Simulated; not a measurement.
# Relaxation around an O vacancy in Sc₂Si₂O₇

An O vacancy in Sc₂Si₂O₇, a crystal with space group C2/m: neutral, in a supercell of 87 atoms. The atoms were relaxed with PBEsol.

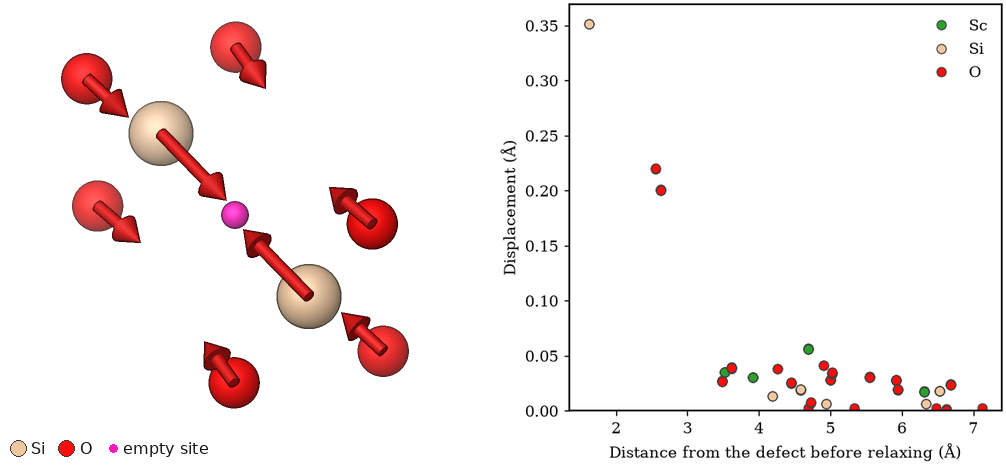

Left: the surroundings of the defect before relaxing, with arrows 4 times as long as the displacements. Right: how far each atom moves.

The nearest neighbours of the empty site are two Si. Their distance from it shrinks from 1.62 to 1.27 Å on average. The largest displacement is 0.35 Å; beyond 4.7 Å, half the shortest distance between a defect and its periodic image, no atom moves by more than 0.05 Å.

Run time: 2.2 min on 4 threads of Arm Neoverse V2, shared host (relaxation of atoms, PBEsol, Sc16Si16O55, 87 atoms, k-mesh 1×1×1, cutoff 420 eV).
